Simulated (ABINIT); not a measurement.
System: YSb.

```
Sb Y
1.0
     6.19000    0.00000    0.00000
     0.00000    6.19000    0.00000
     0.00000    0.00000    6.19000
Sb Y
4 4
Direct
  0.00000 0.00000 0.00000
  0.50000 0.50000 0.00000
  0.50000 0.00000 0.50000
  0.00000 0.50000 0.50000
  0.50000 0.00000 0.00000
  0.00000 0.50000 0.00000
  0.00000 0.00000 0.50000
  0.50000 0.50000 0.50000
```

Space group Fm-3m.

The calculation used ABINIT Kohn-Sham DFT of a periodic cell, HSE06, PseudoDojo NC SR PBE v0.4.1 standard in ABINIT 10.8.3.

Q: What can the converged valence pseudo-density and electron localisation function tell about the bonding?

A: Y–Sb (3.10 Å): the density is about 0.22 e/Å³ at the midpoint; the ELF peaks at about 0.65 in the valence shell of Sb, 1.3 Å from its nucleus, and drops to about 0.15 between the two atoms.

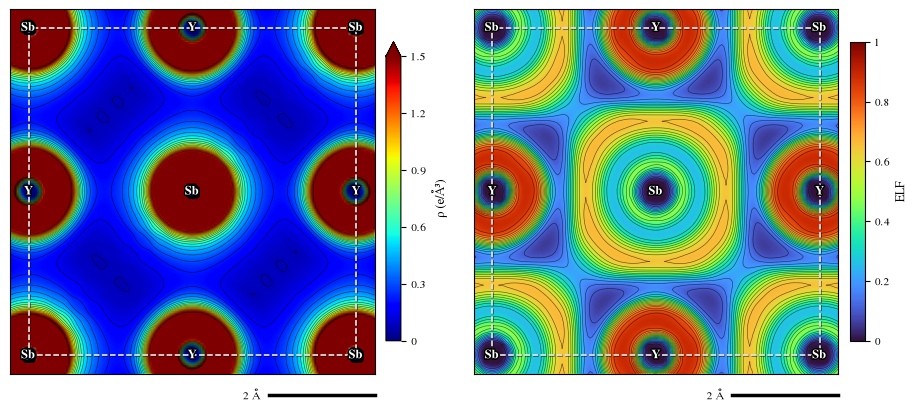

Computed valence pseudo-density and electron localisation function on the (001) plane of the conventional cell, in this order. 

In a pseudopotential calculation such maps are meaningful between the atoms, not at the nuclei.

Time and hardware: the HSE06 single point behind this (2 atoms in its input) needed 6.9 min (wall time) on 4 MPI ranks of Arm Neoverse V2. The command was `mpirun --bind-to none -np 4 abinit run.abi > log 2>&1`. The host was shared, so the time is rough.
